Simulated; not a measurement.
# Vibrational modes of Ga₂AsP

Ga₂AsP (space group R3m, No. 160); a = 3.922 Å and c = 19.226 Å. Drawn are two of the zone-centre modes. The arrows give direction and relative size of each atom's displacement. Modes computed with PBEsol by linear response (a plane-wave cutoff of 420 eV and 9 × 9 × 9 k-points), at the computed lattice constants.

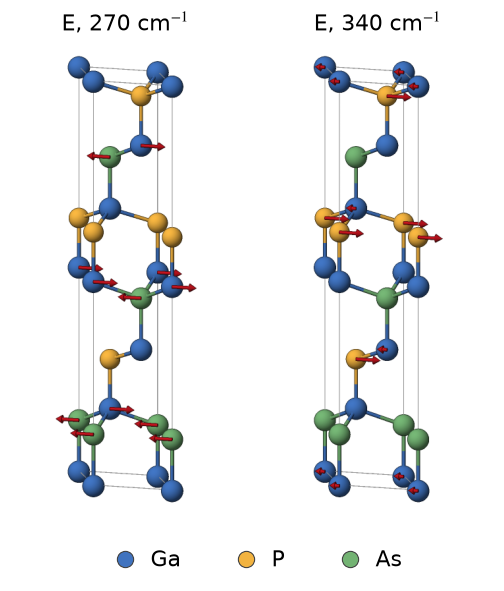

The E mode at 270 cm⁻¹ is twofold, so the motion can also point elsewhere; in it Ga has 50 % of the kinetic energy. It absorbs infrared light. The E mode at 340 cm⁻¹ is twofold, so the motion can also point elsewhere; in it only Ga and P atoms move. It absorbs infrared light. The electric field that a polar vibration sets up near the zone centre splits off a longitudinal mode at a higher frequency, which isn't drawn here.

The structure is taken as given: this run doesn't tell whether it is the form that the compound takes at room conditions.

Cost of the run (DFPT phonons, PBEsol, Ga2AsP, 4 atoms, k-mesh 9×9×9, cutoff 420 eV): 6.3 min of wall time on 2 threads of Intel Xeon Platinum 8488C (Sapphire Rapids), shared host.
